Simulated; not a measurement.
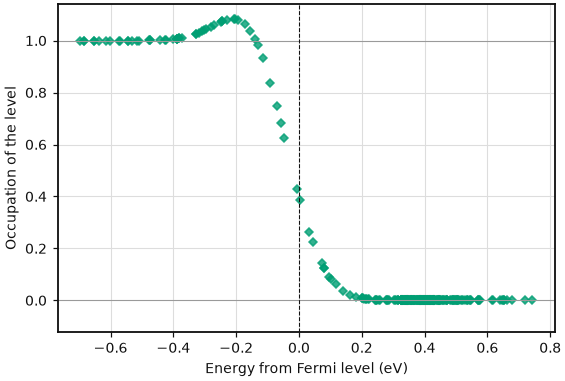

Occupations of the one-electron levels of the k mesh against their energy, from a run on GdCd₂, space group P6/mmm (No. 191), 3 atoms in the cell, with the program.

Name the smearing function and its width.

Answer. cold (Marzari-Vanderbilt) smearing with a width of 0.15 eV. The occupations overshoot 1 below the Fermi level (up to 1.08) but never turn negative, and they are not symmetric about it.

Run time: the run behind this (3 atoms in its input) needed 21 s of wall time on one thread of Intel Xeon Platinum 8259CL (Skylake/Cascade Lake). The host was shared, and the program was a development build.
